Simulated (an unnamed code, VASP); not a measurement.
# ZrO2: VASP beside the unnamed code

Wanted: the spread between two codes on one cell, functional and k mesh. The cell is taken from a series of runs on this material, whose earlier steps may have relaxed or scaled it; both programs get it as it stands.

Main program and level: unnamed code; plane waves, with VASP 6.6.1 beside it; single point at LDA.

## 1. The structure

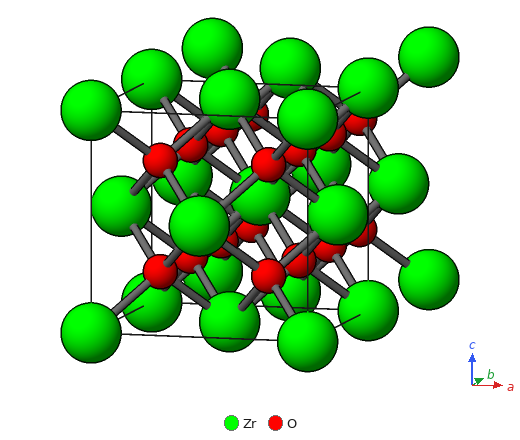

Start, viewed slightly off an axis; zirconium green, oxygen red. 1×2×1 cells are drawn. This picture shows the conventional cell, with its axes. Some periodic images of atoms are drawn too.

As a file:

```xyz
3
Lattice="0.0000 2.4636 2.4636 2.4636 0.0000 2.4636 2.4636 2.4636 0.0000" Properties=species:S:1:pos:R:3 pbc="T T T"
Zr    0.0000    0.0000    0.0000
O     1.2318    1.2318    1.2318
O     3.6955    3.6955    3.6955
```

## 2. VASP: single point, LDA

A single point gives forces, pressure and levels at one fixed geometry, so differences don't come from the geometry; what else differs is listed under the comparison.

Lines of VASP's logs that name or quote its potential files are left out.

Contents of INCAR:

```
SYSTEM = ZrO2
PREC = Accurate
ENCUT = 520
EDIFF = 1E-06
NELM = 100
ISMEAR = 0
SIGMA = 0.02
LREAL = .FALSE.
ALGO = Normal
GGA = PW92
NBANDS = 18
LASPH = .TRUE.
LORBIT = 11
LWAVE = .FALSE.
LCHARG = .FALSE.
KPAR = 2
ISIF = 2
```

Contents of POSCAR:

```
ZrO2
1.0
    0.0000000000      2.4636340900      2.4636340900
    2.4636340900      0.0000000000      2.4636340900
    2.4636340900      2.4636340900      0.0000000000
Zr O
1 2
Direct
    0.0000000000      0.0000000000      0.0000000000
    0.2500000000      0.2500000000      0.2500000000
    0.7500000000      0.7500000000      0.7500000000
```

Contents of KPOINTS:

```
Automatic mesh
0
Gamma
10 10 10
0 0 0
```

Potentials, in the order of the species: Zr_sv and O (LDA family, release 64).

On the command line:

```
$ mpirun -np 2 vasp_std
```

Numbers of over 12 decimals in the logs are rounded to 6 here.

The log of the run:

```text
[banner, memory and clock lines left out]
running    2 mpi-ranks, on    1 nodes
 distrk:  each k-point on    1 cores,    2 groups
 distr:  one band on    1 cores,    1 groups

 POSCAR found type information on POSCAR ZrO
 POSCAR found :  2 types and       3 ions
|                                                                             |
|               ----> ADVICE to this user running VASP <----                  |
|                                                                             |
|     You enforced a specific xc type in the INCAR file but a different       |
|     [... a line on the potential file left out ...]
|     I HOPE YOU KNOW WHAT YOU ARE DOING!                                     |
|                                                                             |

 LDA part: xc-table for (Slater(with rela. corr.)+PW92), standard interpolation
 POSCAR, INCAR and KPOINTS ok, starting setup
 FFT: planning ... GRIDC
 FFT: planning ... GRID_SOFT
 FFT: planning ... GRID
 WAVECAR not read
 entering main loop
       N       E                     dE             d eps       ncg     rms          rms(c)
DAV:   1     0.180990634342E+03    0.18099E+03   -0.14605E+04  1692   0.138E+03
DAV:   2    -0.287365825223E+02   -0.20973E+03   -0.20424E+03  2112   0.363E+02
DAV:   3    -0.370490098164E+02   -0.83124E+01   -0.82833E+01  2220   0.691E+01
DAV:   4    -0.373090667890E+02   -0.26006E+00   -0.25989E+00  2296   0.100E+01
DAV:   5    -0.373154513035E+02   -0.63845E-02   -0.63843E-02  2178   0.127E+00    0.302E+01
DAV:   6    -0.313746058169E+02    0.59408E+01   -0.23579E+01  1746   0.418E+01    0.113E+01
DAV:   7    -0.313212696892E+02    0.53336E-01   -0.12315E+00  2248   0.803E+00    0.874E+00
DAV:   8    -0.312754739293E+02    0.45796E-01   -0.22743E-01  1778   0.445E+00    0.160E+00
DAV:   9    -0.312680345022E+02    0.74394E-02   -0.42455E-02  1884   0.148E+00    0.486E-01
DAV:  10    -0.312680331419E+02    0.13603E-05   -0.44821E-03  1776   0.692E-01    0.285E-01
DAV:  11    -0.312679369088E+02    0.96233E-04   -0.78950E-04  1728   0.287E-01    0.492E-02
DAV:  12    -0.312679246912E+02    0.12218E-04   -0.61643E-05  2046   0.704E-02    0.138E-02
DAV:  13    -0.312679245181E+02    0.17312E-06   -0.22099E-06  1632   0.139E-02
   1 F= -.31267925E+02 E0= -.31267925E+02  d E =-.125030E-48
```

From OUTCAR (step 2):

```text
ion  position               nearest neighbor table
   1  0.000  0.000  0.000-   3 2.13   3 2.13   3 2.13   2 2.13   3 2.13   2 2.13   2 2.13   2 2.13

  LATTYP: Found a face centered cubic cell.
 ALAT       =     4.9272681800

 Subroutine GETGRP returns: Found 48 space group operations
 (whereof 48 operations were pure point group operations)

The static configuration has the point symmetry O_h .

 Found     47 irreducible k-points:

   k-points           NKPTS =     47   k-points in BZ     NKDIM =     47   number of bands    NBANDS=     18

   dimension x,y,z NGX =    28 NGY =   28 NGZ =   28
   dimension x,y,z NGXF=    56 NGYF=   56 NGZF=   56

   ENCUT  =  520.0 eV  38.22 Ry    6.18 a.u.   6.48  6.48  6.48*2*pi/ulx,y,z

   NELECT =      24.0000    total number of electrons

 k-points in reciprocal lattice and weights: Automatic mesh
   0.00000000  0.00000000  0.00000000       0.001
   0.10000000  0.00000000  0.00000000       0.008
   0.20000000  0.00000000  0.00000000       0.008
   0.30000000  0.00000000  0.00000000       0.008
   0.40000000  0.00000000  0.00000000       0.008
   0.50000000  0.00000000  0.00000000       0.004
   0.10000000  0.10000000  0.00000000       0.006
   0.20000000  0.10000000  0.00000000       0.024
   0.30000000  0.10000000  0.00000000       0.024
[...]
-0.30000000  0.40000000  0.20000000       0.024
  -0.30000000  0.50000000  0.20000000       0.012

 average (electrostatic) potential at core
       1 -73.9656       2 -66.5887       3 -66.5887

 E-fermi :   8.3005

 k-point     1 :       0.0000    0.0000    0.0000
  band No.  band energies     occupation
    ...
      8       2.2191      2.00000
      9       2.2191      2.00000
     10       7.5203      2.00000
     11       7.5203      2.00000
     12       7.5203      2.00000
     13      11.5796      0.00000
     14      11.5796      0.00000
     15      15.2258      0.00000
     16      18.7160      0.00000
     17      18.7160      0.00000
    ...

 k-point     2 :       0.1000    0.0000    0.0000
  band No.  band energies     occupation
    ...
      8       2.3310      2.00000
      9       2.5570      2.00000
     10       7.2707      2.00000
     11       7.2972      2.00000
     12       7.2972      2.00000
     13      11.8281      0.00000
     14      11.8281      0.00000
     15      15.5473      0.00000
     16      18.2532      0.00000
     17      18.5238      0.00000
    ...

 k-point     3 :       0.2000    0.0000    0.0000
  band No.  band energies     occupation
    ...
      8       2.6248      2.00000
      9       3.4067      2.00000
     10       6.7046      2.00000
     11       6.8524      2.00000
     12       6.8524      2.00000
     13      12.2904      0.00000
     14      12.2904      0.00000
     15      15.7605      0.00000
     16      17.8526      0.00000
     17      18.1045      0.00000
    ...

  Total        3.5592652      3.5592652      3.5592652      0.0000000      0.0000000     -0.0000000
  in kB      190.6831526    190.6831526    190.6831526      0.0000000      0.0000000     -0.0000000
  external PRESSURE =     190.6831526 kB  Pullay stress =       0.0000000 kB

  energy-cutoff  :      520.00
  volume of cell :       29.91
      direct lattice vectors                 reciprocal lattice vectors
     0.000000000  2.463634090  2.463634090    -0.202952217  0.202952217  0.202952217
     2.463634090  0.000000000  2.463634090     0.202952217 -0.202952217  0.202952217
     2.463634090  2.463634090  0.000000000     0.202952217  0.202952217 -0.202952217

 POSITION                                       TOTAL-FORCE (eV/Angst)
 -----------------------------------------------------------------------------------
      0.00000      0.00000      0.00000         0.000000     -0.000000      0.000000
      1.23182      1.23182      1.23182         0.000000      0.000000      0.000000
      3.69545      3.69545      3.69545        -0.000000     -0.000000     -0.000000
 -----------------------------------------------------------------------------------
    total drift:                                0.000000      0.000000      0.000000

  FREE ENERGIE OF THE ION-ELECTRON SYSTEM (eV)
  ---------------------------------------------------
  free  energy   TOTEN  =       -31.2679245181 eV

  energy  without entropy=      -31.2679245181  energy(sigma->0) =      -31.26792452

 total charge
# of ion       s       p       d       tot
------------------------------------------
    1        2.192   6.086   1.466   9.744
    2        1.559   3.578   0.000   5.137
    3        1.559   3.578   0.000   5.137
--------------------------------------------------
tot          5.310  13.241   1.466  20.017

[... 3 further parts left out ...]
```

The run ends at a pressure of 19.07 GPa.

## 3. The unnamed code: single point, LDA

The unnamed code runs on its default PAW (the set named soft_2) files.

The same cell, functional (in two slightly different forms), mesh and smearing now go to the unnamed code, which takes its cutoff from its data sets.

Contents of input.yaml:

```yaml
crystal:
  lattice:
    - [0.0, 2.46363409, 2.46363409]
    - [2.46363409, 0.0, 2.46363409]
    - [2.46363409, 2.46363409, 0.0]
  atoms:
    - { symbol: Zr, position: [0.0, 0.0, 0.0] }
    - { symbol: O, position: [0.25, 0.25, 0.25] }
    - { symbol: O, position: [0.75, 0.75, 0.75] }
hamiltonian:
  xc: lda
  pseudopotentials: { kind: paw }
kpoints:
  mp_grid: { grid: [10, 10, 10] }
scf:
  occupations: { method: gaussian, width: 0.02 }
  n_extra_bands: 4
output:
  forces: true
  stress: true
  eigenvalues: true
```

On the command line:

```
$ dft run input.yaml --threads 2 --pin off --max-ram 4608MiB --backend cpu --events-out ev --progress --plain --runs-dir out
```

The log of the run:

```text
scf.n_extra_bands = 4 over 12 filled bands (N_el = 24.0): the run solves 16 bands
Engine: dft, aarch64-unknown-linux-gnu
Pseudopotentials: kind: paw
Pseudopotential: Zr, paw, valence charge 12, recommended cutoff 420 eV (normal), Zr.paw
Pseudopotential: O, paw, valence charge 6, recommended cutoff 420 eV (normal), O.paw
Functional definition: SPW92
  exchange = slater_x
  correlation = pw_c
Crystal: 3 atoms, lattice volume = 29.906 Å³
Basis set: ecut = 420 eV, 561 PW (Γ)
Bands: 16, of which v1, the nominal top of the filled ones, is band 12 counted from 1 (11 counted from 0)
Symmetry: 48 space group operations
Space group: Fm-3m (ITA 225), of the structure as read, at distance tolerance 3.1e-5 Å
k-points: 47 of 1000
Non-local potential: Zr, projectors of the file, l = 0: 3, l = 1: 2, l = 2: 2, l = 3: 2
Non-local potential: O, projectors of the file, l = 0: 2, l = 1: 2, l = 2: 1
PAW form: soft (Blöchl's): semilocal exchange-correlation on the pseudo side does not see the compensation charge
PAW frozen core: Zr, regenerated for the run's functional, and the local potential with it (the file was generated under x = pbe(κ = 0.804, μ = 0.219515), c = pbe(β = 0.066725))
PAW frozen core: O, regenerated for the run's functional, and the local potential with it (the file was generated under x = pbe(κ = 0.804, μ = 0.219515), c = pbe(β = 0.066725))
PAW one-centre angular grid: Zr, 590 points (default); XC on 64 Gauss nodes
PAW one-centre angular grid: O, 110 points (default); XC on 64 Gauss nodes
Initial density: superposition of atomic densities (neutral atoms: chi_scale 0, normalization atom), corrected by the library's trained network
Initial wavefunctions: pseudopotential atomic-orbital guess
Functional: x = slater, c = lda
SCF iter   1: F=—  HF=-5193.469482 eV  |F-HF|=—  |Δ(HF+E_count)|=         —  Δρ=1.69e-2  dr2=7.15e-2  ethr=1.77e-3  ⟨swp⟩=6.0  Hψ=3749  notcnv=0
preconditioner: auto → none  [insulator: Δε(μ)=3.278 eV  Ē_g=17.769 eV  σ=0.020 eV  W_gap=1.00  n_scr=14 (ndim 8)  ℏωp=31.8 eV  f_vac=0.015  D(μ)=0.00/eV (n_scr^D=0)  ε∞_Penn≈4.2]
SCF iter   2: F=—  HF=-5193.459148 eV  |F-HF|=—  |Δ(HF+E_count)|=   1.03e-2  Δρ=1.14e-2  dr2=2.86e-2  ethr=2.98e-4  ⟨swp⟩=2.0  Hψ=1655  notcnv=0
SCF iter   3: F=—  HF=-5193.451028 eV  |F-HF|=—  |Δ(HF+E_count)|=   8.12e-3  Δρ=2.41e-3  dr2=6.51e-4  ethr=1.19e-4  ⟨swp⟩=2.0  Hψ=1238  notcnv=0
SCF iter   4: F=—  HF=-5193.450868 eV  |F-HF|=—  |Δ(HF+E_count)|=   1.60e-4  Δρ=3.51e-4  dr2=1.38e-5  ethr=2.71e-6  ⟨swp⟩=2.3  Hψ=1298  notcnv=0
SCF iter   5: F=—  HF=-5193.450867 eV  |F-HF|=—  |Δ(HF+E_count)|=   1.76e-6  Δρ=2.34e-5  dr2=1.14e-7  ethr=5.77e-8  ⟨swp⟩=2.6  Hψ=1102  notcnv=0
SCF iter   6: F=-5193.450867 eV  HF=-5193.450867 eV  |F-HF|=6.56e-9  |Δ(HF+E_count)|=   1.88e-8  Δρ=6.67e-6  dr2=8.75e-9  ethr=4.17e-10  ⟨swp⟩=4.7  Hψ=2864  notcnv=0
SCF 1 converged in 6 iterations: F = -5193.450867 eV  dr2 = 8.75e-9
  greatest PAW one-centre occupation: 0.997 electrons in one spin orbital (limit 2), on the Zr atom at site 0 (counted from 0), in its partial waves of l = 0
SCF converged after 6 iterations
Free energy (F): -5193.450867 eV
Harris-Foulkes:  -5193.450867 eV  (|F-HF|=6.56e-9)
Internal energy: -5193.450867 eV  (E = F + TS)
E sigma→0 (E₀):  -5193.450867 eV
Fermi energy:    15.195541 eV
--- Per-component energies (eV) ---
  E_band       = -28.526408
  E_kinetic    = 694.665159
  E_local      = -1068.167243  (includes V_loc(G=0)·N_el)
  E_nonlocal   = 179.585593
  E_hartree    = 352.663821
  E_xc         = -310.492578
  E_vxc        = -383.612103  (∫ρ·V_xc dr)
  E_paw        = -3143.056461  (= ΣΔE_a)
  E_vpaw       = -156.331050  (= ΣTr[D̂ρ^β])
  E_aug_tail   = 0.005134  (compensation charges beyond the density's cutoff)
  E_ewald      = -1899.218536
  E_core_change = 0.564244  (= ΣΔE_core)
  E_smearing   = -0.000000  (= −TS)
  E_closure    = 0.000000  (closes the sum)
  Σ components = -5193.450867   (vs F -5193.450867, Δ=0.00e0)
--- Forces (eV/Å), atoms counted from 1 ---
  atom   1  Zr    -0.00000000     0.00000000    -0.00000000
  atom   2  O      0.00000000    -0.00000000     0.00000000
  atom   3  O     -0.00000000     0.00000000     0.00000000
  max |Σ_I F_I| component: 6.94e-18 eV/Å
--- Stress (GPa, compression-positive) ---
       18.320174       0.000000      -0.000000
       -0.000000      18.320174       0.000000
        0.000000      -0.000000      18.320174
  P = ⅓ Tr σ = 18.3202 GPa (183.202 kbar)
--- Band table (eV; the first three rows and the last of 47) ---
  k-point 0: bands = [... 8 lower, 7.5719, 12.8704, 12.8704, 12.8704, 16.9456, 16.9456, 20.5560, 24.0658]
  k-point 1: bands = [... 8 lower, 7.9094, 12.6173, 12.6460, 12.6460, 17.1921, 17.1921, 20.8798, 23.6040]
  k-point 2: bands = [... 8 lower, 8.7576, 12.0483, 12.2021, 12.2021, 17.6508, 17.6508, 21.1063, 23.1951]
  k-point 46: bands = [... 8 lower, 10.6434, 11.1497, 11.9151, 13.2363, 18.0982, 18.5083, 20.4750, 20.8464]
```

The job ended after 1.3 s (2 threads of Arm Neoverse N1, shared host; peak memory 0.27 GiB).

The column dr2 measures how far the density is from self-consistency, as an energy; F and HF (Harris–Foulkes) agree once it is small.

The run ends at a pressure of 18.32 GPa.

## 4. Differences

Known differences besides the PAW data sets themselves: the cutoff is 420 eV in the unnamed code and 520 eV in VASP; the unnamed code makes its cores anew for this functional, VASP keeps those of its LDA data sets. Total energies have different zeros and are not compared.

Both answers:

| quantity | unnamed code | VASP | difference |
| --- | --- | --- | --- |
| pressure (GPa) | 18.32 | 19.07 | -0.75 |
| gap on the k mesh (eV) | 3.500 | 3.481 | +0.019 |

The unnamed code's pressure holds a Pulay correction of 1.06 GPa; VASP's holds none.

## 5. What moves the difference

How far does this hang on the set-up? Further runs change one program's set-up at a time, as the table lists.

| run | difference in gap on the k mesh (eV) |
| --- | --- |
| as above | 0.019 |
| VASP with GGA = CA, the Perdew-Zunger form of LDA | 0.021 |
| VASP with the data sets Zr_sv_GW and O_GW, a cutoff of 670 eV and GGA = CA, the Perdew-Zunger form of LDA | 0.012 |
| VASP with the data sets Zr_sv and O_h, a cutoff of 1230 eV and GGA = CA, the Perdew-Zunger form of LDA | 0.015 |

## 6. What came out

* difference in gap on the k mesh (single point, LDA): 0.019 eV
* difference in pressure (single point, LDA): -0.75 GPa

In words: The difference in pressure is -0.75 GPa (single point, LDA), within the 1 GPa picked in this series as the mark of a large difference. For single point, LDA: VASP with the data sets Zr_sv_GW and O_GW, a cutoff of 670 eV and GGA = CA, the Perdew-Zunger form of LDA cuts the difference in gap on the k mesh from 0.019 to 0.012 eV; whether that points to the cause isn't shown. How closely two codes agree says nothing of how well the functional describes the real material.

[Lines on the potential files, build, host, timing and source positions are cut from VASP's logs without a mark.]

[Logs are printed without paths, hosts, clocks, repeated set-up lines and the standing remarks that a program may print on its own settings, such as how far it seeks lower states.]

[Hosts, paths, dates, database ids (printed as entryN), source tags and the programs' standing remarks are cut or masked in the printed files.]
